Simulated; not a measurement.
**CHILiSi (charge +1): single-point calculation**

The run: single-point calculation of CHILiSi, charge +1. Method and program: RKS PBE0-D4/def2-TZVPP.

The geometry comes from this level: PBE0-D4/def2-TZVP.

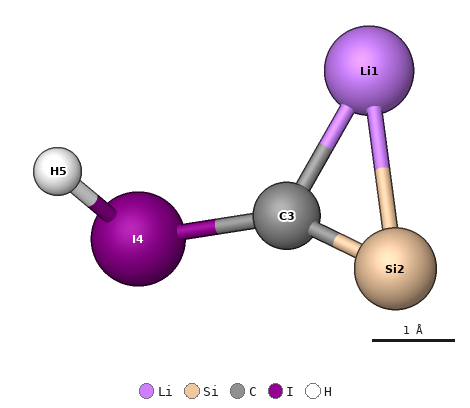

Figure 1. The structure as given in the input (ball-and-stick view, seen at a tilt; atoms are numbered from 1 in the order of the input). Sticks mark near contacts. Bond lengths as drawn: C–I 2.02 Å, C–Li 2.10 Å, C–Si 1.67 Å, H–I 1.64 Å and Li–Si 2.75 Å.

Input file:
```yaml
crystal:
  periodic: [false, false, false]
  atoms:
    - {symbol: Li, position_ang: [-1.658128, 0.638090, 0.702676]}
    - {symbol: Si, position_ang: [1.041114, 0.162082, 0.473682]}
    - {symbol: C, position_ang: [-0.240199, -0.410085, -0.430852]}
    - {symbol: I, position_ang: [-0.899078, -1.295998, -2.119551]}
    - {symbol: H, position_ang: [-1.476336, -2.725498, -1.551258]}
basis:
  gaussian: {orbitals: def2-TZVPP}
total_charge: 1
hamiltonian: {xc: pbe0, dispersion: d4}
output: {orbitals: {seedname: orbitals}}
```

Run on 2 threads of Arm Neoverse V1, 95 GiB of memory available, shared host.

Command:
```bash
dft run in.yaml --threads 2 --pin off --events-out ev --progress --plain --max-ram 4352MiB
```

Output:
```
Functional definition: PBE0
  name "PBE0"
  cite "Adamo & Barone, J. Chem. Phys. 110, 6158 (1999) doi:10.1063/1.478522"
  cite "Perdew, Burke & Ernzerhof, Phys. Rev. Lett. 77, 3865 (1996) doi:10.1103/PhysRevLett.77.3865"
  parent pbe
  parameter a = 0.25
  parameter kappa = 0.804
  parameter beta = 0.06672455060314922
  exchange = (1 - a)*pbe_x(kappa = kappa, mu = beta*pi^2/3) + a*exact_x
  correlation = pbe_c(beta = beta)
1093 factors; their error is unknown
mean field evaluation 1: about -17199.4804 eV, gradient 9.8e1 eV
mean field evaluation 2: about -17125.9148 eV, gradient 1.5e2 eV
mean field evaluation 4: about -17221.2145 eV, gradient 1.9e1 eV
mean field evaluation 8: about -17222.1818 eV, gradient 1.6e-1 eV
mean field evaluation 16: about -17222.4661 eV, gradient 7.3e-4 eV
mean field -17222.46612322 eV, -632.9139562214 hartree, gradient 8.1e-5 eV, S^2 0.000000; 0 other end points of the search recorded, 0 dependent functions left out
reference -17222.46615770 eV, -632.9139574886 hartree; 24, 24 occupied and 132, 132 virtual orbitals, 1093 factors
Total energy: -17222.58755677 eV, -632.9184188220 hartree
```

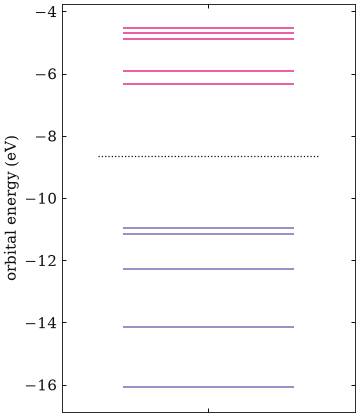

Figure 2. Orbital energies near the frontier; the dotted line parts filled from empty levels, and levels within 0.02 eV of each other stand side by side. Highest filled −10.95 eV, lowest empty −6.35 eV, 4.60 eV apart.

Summary:

| quantity | value |
| --- | --- |
| outcome | converged |
| total energy | −17222.5876 eV |
| mean-field energy | −17222.4662 eV |
| dispersion energy | −0.1214 eV |
| SCF solution under orbital rotations | stable |
| HOMO | −10.95 eV |
| LUMO | −6.35 eV |
| wall time | 3 s (CPU time 5.8 s) |
| peak memory | 0.3 GiB |
